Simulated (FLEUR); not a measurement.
# How the basis cutoff moves the magnetism of EuAl2Si2, part 2 of 2

Wanted: the cheapest choice of the basis cutoff that holds the magnetic results of EuAl2Si2.

FLEUR MaX-R8.1; PBE with U = 6.7 eV, J = 0.7 eV on Eu f; all-electron FLAPW, Dirac cores, scalar-relativistic bands.

So far, largest spin moment in the muffin-tin sphere (μB): step 2 (rung 1 (Kmax 2.16 1/bohr), start ferro +) 6.79; step 3 (kmax 2.7 1/bohr, gmax 8.1 1/bohr) 6.93; step 4 (kmax 3.24 1/bohr, gmax 9.7 1/bohr) 6.94.

## (5) Rung 4 (Kmax 3.78 1/bohr), start ferro +

Input file inp.xml:

```
<?xml version="1.0" encoding="UTF-8" standalone="no"?>
<fleurInput fleurInputVersion="0.39">
   <comment>
      EuAl2Si2
   </comment>
   <calculationSetup>
      <cutoffs Kmax="3.78" Gmax="11.3" GmaxXC="11.3" numbands="0"/>
      <scfLoop itmax="130" minDistance="0.0001" maxIterBroyd="15" imix="Anderson" alpha="0.05" precondParam="0.0" spinf="2.0" sdNocoIR="T"/>
      <coreElectrons ctail="T" frcor="F" kcrel="0" coretail_lmax="0"/>
      <xcFunctional name="pbe" relativisticCorrections="F"/>
      <magnetism jspins="2"/>
      <soc l_soc="F" theta="0.0" phi="0.0" spav="F"/>
      <expertModes spex="0" secvar="F"/>
      <geometryOptimization l_f="F" forcealpha="1.0" forcemix="BFGS" epsdisp="0.00001" epsforce="0.00001"/>
      <ldaU l_linMix="F" mixParam="0.05" spinf="1.0"/>
   </calculationSetup>
   <cell>
      <bzIntegration valenceElectrons="31.0" mode="hist" fermiSmearingEnergy="0.00110248">
         <kPointListSelection listName="default-1"/>
         <xi:include xmlns:xi="http://www.w3.org/2001/XInclude" href="kpts.xml"> </xi:include>
      </bzIntegration>
      <xi:include xmlns:xi="http://www.w3.org/2001/XInclude" href="sym.xml"> </xi:include>
      <bulkLattice scale="1.0">
         <bravaisMatrix>
            <row-1>    7.9009449269337022     0.0000000000000000     0.0000000000000000</row-1>
            <row-2>   -3.9504724634763000     6.8424190206186664     0.0000000000000000</row-2>
            <row-3>    0.0000000000000000     0.0000000000000000    13.7175219384713998</row-3>
         </bravaisMatrix>
      </bulkLattice>
   </cell>
   <atomSpecies>
      <species name="Europium (7.001" element="Eu" atomicNumber="63">
         <mtSphere radius="2.8" gridPoints="925" logIncrement="0.014"/>
         <atomicCutoffs lmax="10" lnonsphr="8"/>
         <electronConfig flipSpins="F">
            <coreConfig>(1s1/2) (2s1/2) (2p1/2) (2p3/2) (3s1/2) (3p1/2) (3p3/2) (4s1/2) (3d3/2) (3d5/2) (4p1/2) (4p3/2) (4d3/2) (4d5/2)</coreConfig>
            <valenceConfig>(5s1/2) (5p1/2) (5p3/2) (6s1/2) (4f5/2) (4f7/2)</valenceConfig>
            <stateOccupation state="(4f5/2)" spinUp="3.0" spinDown="0.0"/>
            <stateOccupation state="(4f7/2)" spinUp="4.0" spinDown="0.0"/>
         </electronConfig>
         <energyParameters s="6" p="6" d="5" f="4"/>
         <ldaU l="3" U="6.7" J="0.7" l_amf="F"/>
         <lo type="SCLO" l="0" n="5" eDeriv="0"/>
         <lo type="SCLO" l="1" n="5" eDeriv="0"/>
      </species>
      <species name="Aluminum (Al)" element="Al" atomicNumber="13">
         <mtSphere radius="2.34" gridPoints="773" logIncrement="0.015"/>
         <atomicCutoffs lmax="8" lnonsphr="6"/>
         <electronConfig flipSpins="F">
            <coreConfig>(1s1/2) (2s1/2) (2p1/2) (2p3/2)</coreConfig>
            <valenceConfig>(3s1/2) (3p1/2) (3p3/2)</valenceConfig>
            <stateOccupation state="(3p1/2)" spinUp="0.166667" spinDown="0.166667"/>
            <stateOccupation state="(3p3/2)" spinUp="0.333333" spinDown="0.333333"/>
         </electronConfig>
         <energyParameters s="3" p="3" d="3" f="4"/>
      </species>
      <species name="Silicon (Si)" element="Si" atomicNumber="14">
         <mtSphere radius="2.34" gridPoints="773" logIncrement="0.015"/>
         <atomicCutoffs lmax="8" lnonsphr="6"/>
         <electronConfig flipSpins="F">
            <coreConfig>(1s1/2) (2s1/2) (2p1/2) (2p3/2)</coreConfig>
            <valenceConfig>(3s1/2) (3p1/2) (3p3/2)</valenceConfig>
            <stateOccupation state="(3p1/2)" spinUp="0.333333" spinDown="0.333333"/>
            <stateOccupation state="(3p3/2)" spinUp="0.666667" spinDown="0.666667"/>
         </electronConfig>
         <energyParameters s="3" p="3" d="3" f="4"/>
      </species>
   </atomSpecies>
   <atomGroups>
      <atomGroup species="Europium (7.001">
         <relPos label="                   1">.0000000000 .0000000000 .0000000000</relPos>
         <force calculate="T" relaxXYZ="TTT"/>
      </atomGroup>
      <atomGroup species="Aluminum (Al)">
         <relPos label="                   2">1.000/3.000 -1.000/3.000 -.3702000000</relPos>
         <relPos label="                   3">-1.000/3.000 1.000/3.000 .3702000000</relPos>
         <force calculate="T" relaxXYZ="TTT"/>
      </atomGroup>
      <atomGroup species="Silicon (Si)">
         <relPos label="                   4">1.000/3.000 -1.000/3.000 .2617000000</relPos>
         <relPos label="                   5">-1.000/3.000 1.000/3.000 -.2617000000</relPos>
         <force calculate="T" relaxXYZ="TTT"/>
      </atomGroup>
   </atomGroups>
   <output dos="F" band="F" slice="F">
      <bandDOS minEnergy="-.5*Htr" maxEnergy="0.5*Htr" sigma="0.015" storeEVData="T"/>
      <plotting iplot="0" polar="F">
         <plot TwoD="T" vec1="  1.0  0.0  0.0" vec2="  0.0  1.0  0.0" vec3="  0.0  0.0  1.0" zero="  0.0  0.0  0.0" file="plot"/>
      </plotting>
      <moessbauerParams electricFieldGradient="F" isomerShift="F" coreHyperfine="F" valenceHyperfine="F"/>
   </output>
</fleurInput>
```

Input file crystal.txt:

```
EuAl2Si2
&input film=F cartesian=F /
4.18099999999  0.00000000000  0.00000000000
-2.09050000000  3.62085221321  0.00000000000
0.00000000000  0.00000000000  7.25900000000
1.8897261246
1.0 1.0 1.0

5
63 0.00000000000  0.00000000000  0.00000000000 : 7.001
13 0.33333333333  0.66666666667  0.62980000000
13 0.66666666667  0.33333333333  0.37020000000
14 0.33333333333  0.66666666667  0.26170000000
14 0.66666666667  0.33333333333  0.73830000000

&kpt div1=8 div2=8 div3=4 gamma=T /
```

Run with:

```sh
$ OMP_NUM_THREADS=1 inpgen -f crystal.txt > inpgen.log  # inp.xml is then edited as shown
$ OMP_NUM_THREADS=1 mpirun -n 4 fleur_MPI > fleur.log
```

Log:

```text
[banner, memory and clock lines left out]
Welcome to FLEUR        (www.flapw.de)
      MaX-Release 8.1          (www.max-centre.eu)

 ========== k-point set info ==========
 Selected k-point list: default-1
 k-point list type: mesh
 0 x 0 x 0
 Number of k points: 36

 [... set-up left out ...]
 Iteration:     1   Distance:       6.78377481 me/bohr^3
 Iteration:     2   Distance:       5.86512491 me/bohr^3
 Iteration:     3   Distance:       4.28908171 me/bohr^3
 Iteration:     4   Distance:       2.89287975 me/bohr^3
 Iteration:     5   Distance:       1.51556579 me/bohr^3
[...]
[... left out ...]
            <freeEnergy value="-11918.2479032109"/>
            <extrapolationTo0K value="-11918.2478359149"/>
         </totalEnergy>
         [... left out ...]
         <ldaUDensityMatrixConvergence>
            <distance spin="1" distance="0.000001"/>
            <distance spin="2" distance="0.000000"/>
         </ldaUDensityMatrixConvergence>
         <densityConvergence units="me/bohr^3">
            <chargeDensity spin="1" distance="0.0000800582"/>
            <chargeDensity spin="2" distance="0.0000478469"/>
            <overallChargeDensity distance="0.0000987547"/>
            <spinDensity distance="0.0000874346"/>
         </densityConvergence>
      </iteration>
```

Elapsed: 65 s, on 4 MPI ranks of Arm Neoverse V2, shared host; peak memory 0.36 GiB.

Read from the output:

| Item | Value |
| --- | --- |
| free energy | -324312.0471 eV |
| program's band gap on this mesh (in a metal only a level spacing) | 0.006133 eV |
| magnetization | 7.026 μB |
| final state | ferromagnetic |
| largest moment | 6.938 μB |

The largest moment is that of rung 3, at 2.0 times its CPU time.

## (6) Rung 5 (Kmax 4.32 1/bohr), start ferro +

Changes to inp.xml since step 5:

```diff
@@ -6,3 +6,3 @@
    <calculationSetup>
-      <cutoffs Kmax="3.78" Gmax="11.3" GmaxXC="11.3" numbands="0"/>
+      <cutoffs Kmax="4.32" Gmax="13.0" GmaxXC="13.0" numbands="0"/>
       <scfLoop itmax="130" minDistance="0.0001" maxIterBroyd="15" imix="Anderson" alpha="0.05" precondParam="0.0" spinf="2.0" sdNocoIR="T"/>
```

crystal.txt is that of step 5.

Log:

```text
[banner, memory and clock lines left out]
Welcome to FLEUR        (www.flapw.de)
      MaX-Release 8.1          (www.max-centre.eu)

 ========== k-point set info ==========
 Selected k-point list: default-1
 k-point list type: mesh
 0 x 0 x 0
 Number of k points: 36

 [... set-up left out ...]
 Iteration:     1   Distance:       6.75028764 me/bohr^3
 Iteration:     2   Distance:       5.85014399 me/bohr^3
 Iteration:     3   Distance:       4.28616363 me/bohr^3
 Iteration:     4   Distance:       2.87629148 me/bohr^3
 Iteration:     5   Distance:       1.51116596 me/bohr^3
[...]
[... left out ...]
            <freeEnergy value="-11918.2483028421"/>
            <extrapolationTo0K value="-11918.2482353812"/>
         </totalEnergy>
         [... left out ...]
         <ldaUDensityMatrixConvergence>
            <distance spin="1" distance="0.000001"/>
            <distance spin="2" distance="0.000000"/>
         </ldaUDensityMatrixConvergence>
         <densityConvergence units="me/bohr^3">
            <chargeDensity spin="1" distance="0.0000677490"/>
            <chargeDensity spin="2" distance="0.0000433060"/>
            <overallChargeDensity distance="0.0000738488"/>
            <spinDensity distance="0.0000864698"/>
         </densityConvergence>
      </iteration>
```

The job ended after 2.7 min (4 MPI ranks; peak memory 0.48 GiB).

This step gave:

- free energy: -324312.0579 eV
- program's band gap on this mesh (in a metal only a level spacing): 0.003813 eV
- magnetization: 7.025 μB
- final state: ferromagnetic
- largest moment: 6.938 μB

The largest moment is that of rung 4, at 2.5 times its CPU time.

## (7) An attempt with other settings

An input with a fault is tried, to see how the program answers.

Input file inp.xml:

```
<?xml version="1.0" encoding="UTF-8" standalone="no"?>
<fleurInput fleurInputVersion="0.39">
   <comment>
      EuAl2Si2
   </comment>
   <calculationSetup>
      <cutoffs Kmax="3.6" Gmax="10.8" GmaxXC="10.8" numbands="0"/>
      <scfLoop itmax="2" minDistance="0.0001" maxIterBroyd="15" imix="Anderson" alpha="0.05" precondParam="0.0" spinf="2.0" sdNocoIR="T"/>
      <coreElectrons ctail="T" frcor="F" kcrel="0" coretail_lmax="0"/>
      <xcFunctional name="pbe" relativisticCorrections="F"/>
      <magnetism jspins="2"/>
      <soc l_soc="F" theta="0.0" phi="0.0" spav="F"/>
      <expertModes spex="0" secvar="F"/>
      <geometryOptimization l_f="F" forcealpha="1.0" forcemix="BFGS" epsdisp="0.00001" epsforce="0.00001"/>
      <ldaU l_linMix="F" mixParam="0.05" spinf="1.0"/>
   </calculationSetup>
   <cell>
      <bzIntegration valenceElectrons="31.0" mode="hist" fermiSmearingEnergy="0.00110248">
         <kPointListSelection listName="default-1"/>
         <xi:include xmlns:xi="http://www.w3.org/2001/XInclude" href="kpts.xml"> </xi:include>
      </bzIntegration>
      <xi:include xmlns:xi="http://www.w3.org/2001/XInclude" href="sym.xml"> </xi:include>
      <bulkLattice scale="1.0">
         <bravaisMatrix>
            <row-1>    7.9009449269337022     0.0000000000000000     0.0000000000000000</row-1>
            <row-2>   -3.9504724634763000     6.8424190206186664     0.0000000000000000</row-2>
            <row-3>    0.0000000000000000     0.0000000000000000    13.7175219384713998</row-3>
         </bravaisMatrix>
      </bulkLattice>
   </cell>
   <atomSpecies>
      <species name="Europium (7.001" element="Eu" atomicNumber="63">
         <mtSphere radius="2.8" gridPoints="925" logIncrement="0.014"/>
         <atomicCutoffs lmax="10" lnonsphr="8"/>
         <electronConfig flipSpins="F">
            <coreConfig>(1s1/2) (2s1/2) (2p1/2) (2p3/2) (3s1/2) (3p1/2) (3p3/2) (4s1/2) (3d3/2) (3d5/2) (4p1/2) (4p3/2) (4d3/2) (4d5/2)</coreConfig>
            <valenceConfig>(5s1/2) (5p1/2) (5p3/2) (6s1/2) (4f5/2) (4f7/2)</valenceConfig>
            <stateOccupation state="(4f5/2)" spinUp="3.0" spinDown="0.0"/>
            <stateOccupation state="(4f7/2)" spinUp="4.0" spinDown="0.0"/>
         </electronConfig>
         <energyParameters s="6" p="6" d="5" f="4"/>
         <ldaU l="3" U="6.7" J="0.7" l_amf="F"/>
         <lo type="SCLO" l="0" n="5" eDeriv="0"/>
         <lo type="SCLO" l="1" n="5" eDeriv="0"/>
      </species>
      <species name="Aluminum (Al)" element="Al" atomicNumber="13">
         <mtSphere radius="2.34" gridPoints="773" logIncrement="0.015"/>
         <atomicCutoffs lmax="8" lnonsphr="6"/>
         <electronConfig flipSpins="F">
            <coreConfig>(1s1/2) (2s1/2) (2p1/2) (2p3/2)</coreConfig>
            <valenceConfig>(3s1/2) (3p1/2) (3p3/2)</valenceConfig>
            <stateOccupation state="(3p1/2)" spinUp="0.166667" spinDown="0.166667"/>
            <stateOccupation state="(3p3/2)" spinUp="0.333333" spinDown="0.333333"/>
         </electronConfig>
         <energyParameters s="3" p="3" d="3" f="4"/>
      </species>
      <species name="Silicon (Si)" element="Si" atomicNumber="14">
         <mtSphere radius="2.34" gridPoints="773" logIncrement="0.015"/>
         <atomicCutoffs lmax="8" lnonsphr="6"/>
         <electronConfig flipSpins="F">
            <coreConfig>(1s1/2) (2s1/2) (2p1/2) (2p3/2)</coreConfig>
            <valenceConfig>(3s1/2) (3p1/2) (3p3/2)</valenceConfig>
            <stateOccupation state="(3p1/2)" spinUp="0.333333" spinDown="0.333333"/>
            <stateOccupation state="(3p3/2)" spinUp="0.666667" spinDown="0.666667"/>
         </electronConfig>
         <energyParameters s="3" p="3" d="3" f="4"/>
      </species>
   </atomSpecies>
   <atomGroups>
      <atomGroup species="Europium (7.001">
         <relPos label="                   1">.0000000000 .0000000000 .0000000000</relPos>
         <force calculate="T" relaxXYZ="TTT"/>
      </atomGroup>
      <atomGroup species="Aluminum (Al)">
         <relPos label="                   2">1.000/3.000 -1.000/3.000 -.3702000000</relPos>
         <relPos label="                   3">-1.000/3.000 1.000/3.000 .3702000000</relPos>
         <force calculate="T" relaxXYZ="TTT"/>
      </atomGroup>
      <atomGroup species="Silicon (Si)">
         <relPos label="                   4">1.000/3.000 -1.000/3.000 .2617000000</relPos>
         <relPos label="                   5">-1.000/3.000 1.000/3.000 -.2617000000</relPos>
         <force calculate="T" relaxXYZ="TTT"/>
      </atomGroup>
   </atomGroups>
   <output dos="F" band="F" slice="F">
      <bandDOS minEnergy="-.5*Htr" maxEnergy="0.5*Htr" sigma="0.015" storeEVData="T"/>
      <plotting iplot="0" polar="F">
         <plot TwoD="T" vec1="  1.0  0.0  0.0" vec2="  0.0  1.0  0.0" vec3="  0.0  0.0  1.0" zero="  0.0  0.0  0.0" file="plot"/>
      </plotting>
      <moessbauerParams electricFieldGradient="F" isomerShift="F" coreHyperfine="F" valenceHyperfine="F"/>
   </output>
</fleurInput>
```

Input file crystal.txt:

```
EuAl2Si2
&input film=F cartesian=F /
4.18099999999  0.00000000000  0.00000000000
-2.09050000000  3.62085221321  0.00000000000
0.00000000000  0.00000000000  7.25900000000
1.8897261246
1.0 1.0 1.0

5
63 0.00000000000  0.00000000000  0.00000000000 : 7.001
13 0.33333333333  0.66666666667  0.62980000000
13 0.66666666667  0.33333333333  0.37020000000
14 0.33333333333  0.66666666667  0.26170000000
14 0.66666666667  0.33333333333  0.73830000000

&kpt div1=8 div2=8 div3=4 gamma=T /
```

Log:

```text
[banner, memory and clock lines left out]
Welcome to FLEUR        (www.flapw.de)
      MaX-Release 8.1          (www.max-centre.eu)

 ========== k-point set info ==========
 Selected k-point list: default-1
 k-point list type: mesh
 0 x 0 x 0
 Number of k points: 36

 [... set-up left out ...]
 Iteration:     1   Distance:       6.81303494 me/bohr^3
 Iteration:     2   Distance:       5.87861299 me/bohr^3

 ********************************************************************
 Run finished successfully
 Stop message:
   all done
 ********************************************************************

--- out.xml (last complete iteration) ---
<iteration numberForCurrentRun="    2" overallNumber="    2">
         [... left out ...]
         <bandgap value="0.0330715712" units="eV"/>
         <sumValenceSingleParticleEnergies value="-2.4293975302" units="Htr"/>
         <FermiEnergy value="0.2191037649" units="Htr"/>
         [... left out ...]
         <magneticMomentsInMTSpheres units="muBohr">
            <globalMagMoment atomType="1" vec="0.00000   0.00000   6.87248"/>
            <globalMagMoment atomType="2" vec="0.00000   0.00000  -0.00383"/>
            <globalMagMoment atomType="3" vec="0.00000   0.00000  -0.01413"/>
         </magneticMomentsInMTSpheres>
         [... left out ...]
         <totalEnergy value="   -11918.2629134060" units="Htr">
            <sumOfEigenvalues value="    -7251.4378199271">
               <coreElectrons value="-7249.0084223969"/>
               <valenceElectrons value="-2.4293975302"/>
            </sumOfEigenvalues>
         [... left out ...]
            <freeEnergy value="-11918.2630120391"/>
            <extrapolationTo0K value="-11918.2629627226"/>
         </totalEnergy>
         [... left out ...]
         <ldaUDensityMatrixConvergence>
            <distance spin="1" distance="0.214074"/>
            <distance spin="2" distance="0.020078"/>
         </ldaUDensityMatrixConvergence>
         <densityConvergence units="me/bohr^3">
            <chargeDensity spin="1" distance="3.2046805892"/>
            <chargeDensity spin="2" distance="2.8575263936"/>
            <overallChargeDensity distance="5.8786129918"/>
            <spinDensity distance="1.5207823087"/>
         </densityConvergence>
      </iteration>
```

Run time: 6.1 s. Hardware: 4 MPI ranks; peak memory 0.31 GiB.

The run stopped without converging, so none of its numbers is a property of the system.

The fault in the input: too few SCF iterations.

The limit on cycles came before convergence; raising itmax mends this.

## (8) The rungs together

Ladder, by row:

| rung | Kmax (1/bohr) | state from the first start | moment, first (μB) | CPU time (s), all starts |
| --- | --- | --- | --- | --- |
| 1 | 2.16 | ferromagnetic | 6.786 | 49.31 |
| 2 | 2.7 | ferromagnetic | 6.933 | 72.87 |
| 3 | 3.24 | ferromagnetic | 6.94 | 127.8 |
| 4 | 3.78 | ferromagnetic | 6.938 | 260.9 |
| 5 | 4.32 | ferromagnetic | 6.938 | 642 |

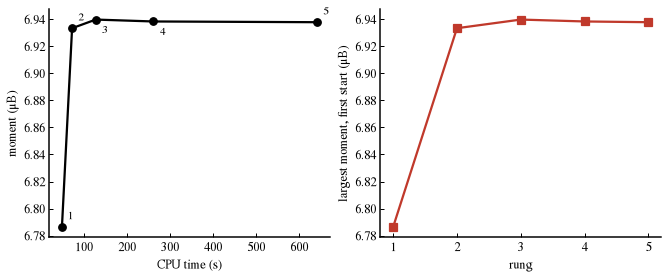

Result against cost, rungs numbered as in the table, and the moment by rung.

## (9) Results

```
range of the moment in the table, first start             : 6.79 to 6.94 μB
range of CPU time                                         : 49 s to 11 min
first rung from which all stay within 0.03 μB of the last : 2
```

In words: From rung 2 on the result stays within 0.0044 μB of the last rung, inside the margin of 0.03 μB set for it, at 11 % of the last rung's cost. Only the parallel order fits this cell, so the ladder says nothing of other orders. The f shell is half filled, so the spin-only picture is fair.

[Logs and program files are shortened in this print: banners, set-up blocks, solver, clock and traceback lines can be left out without a mark of their own.]

[Logs are printed without paths, hosts, clocks, repeated set-up lines and the standing remarks that a program may print on its own settings, such as how far it seeks lower states.]

[Hosts, paths, dates, database ids (printed as entryN), source tags and the programs' standing remarks are cut or masked in the printed files.]

[Where a cell is said to come from a database of computed structures, the database is the Materials Project.]
